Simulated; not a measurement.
# Cl_i in LiCl: formation energy and charge states

A Cl interstitial, placed in a void with 8 neighbours (Cl_i) in LiCl (Fm3̄m), in a supercell of 54 atoms. The energies are PBE results of an electronic-structure code. Formation energies are given under Cl-rich conditions. The solid line is the lowest formation energy, dotted lines continue each charge state, and the slope is the charge.

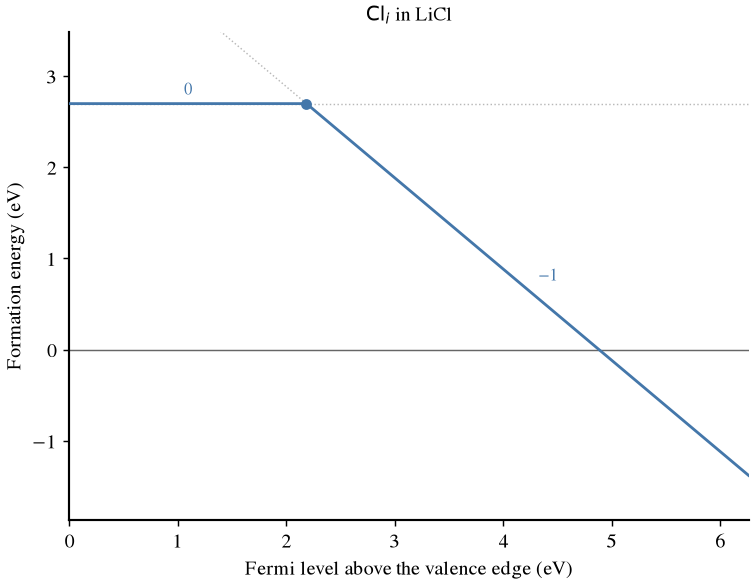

From the valence edge to the conduction edge the lowest charge state goes 0 → −1. The transition level is ε(0/−1) = 2.19 eV, counted from the valence edge. The formation energy is negative above about 4.9 eV; the crystal would take up the defect until the Fermi level leaves that range.

Charge states from 0 to −1 were run. Only this site was run; in some charge states another one may be lower. Charged states carry corrections for the periodic images and the potential's zero, of up to 0.06 eV. PBE gives a gap of 6.26 eV, probably less than the measured one, and it can misplace deep levels by an eV or more. Each limit is set by that element alone; where another compound of these elements is stable, the true range is narrower.

Unless a measurement is named, the values are calculated.

Wall times in the study that this comes from, which may hold more runs than are used here, all on 4 threads of Arm Neoverse N1, shared host:

| run | level | formula | atoms | charge | k-mesh | cutoff | wall time |
| --- | --- | --- | --- | --- | --- | --- | --- |
| relaxation of atoms | PBE | Li27Cl28 | 55 | -1 | 1×1×1 | 420 eV | 36 s |
| relaxation of atoms | PBE, spin-polarised | Li27Cl28 | 55 | 0 | 1×1×1 | 420 eV | 2.6 min |
| SCF and bands | PBE | LiCl | 2 | 0 | 3×3×3 | 420 eV | 0.87 s |
| SCF, from a saved state | PBE | Li27Cl28 | 55 | -1 | 2×2×2 | 420 eV | 1.8 min |
| SCF, from a saved state | PBE, spin-polarised | Li27Cl28 | 55 | 0 | 2×2×2 | 420 eV | 4 min |
| SCF and fields at the nuclei, from a saved state | PBE, spin-polarised | Li27Cl28 | 55 | 0 | 2×2×2 | 420 eV | 3.9 min |
| SCF and bands | PBE | LiCl | 2 | 0 | 6×6×6 | 420 eV | 1.3 s |
| place-levels (post-processing) | PBE | Li27Cl28 | 55 | 0 | – | – | 0.32 s |

Each time is that of one step. Some steps read the files of earlier runs, which need not all be listed here.
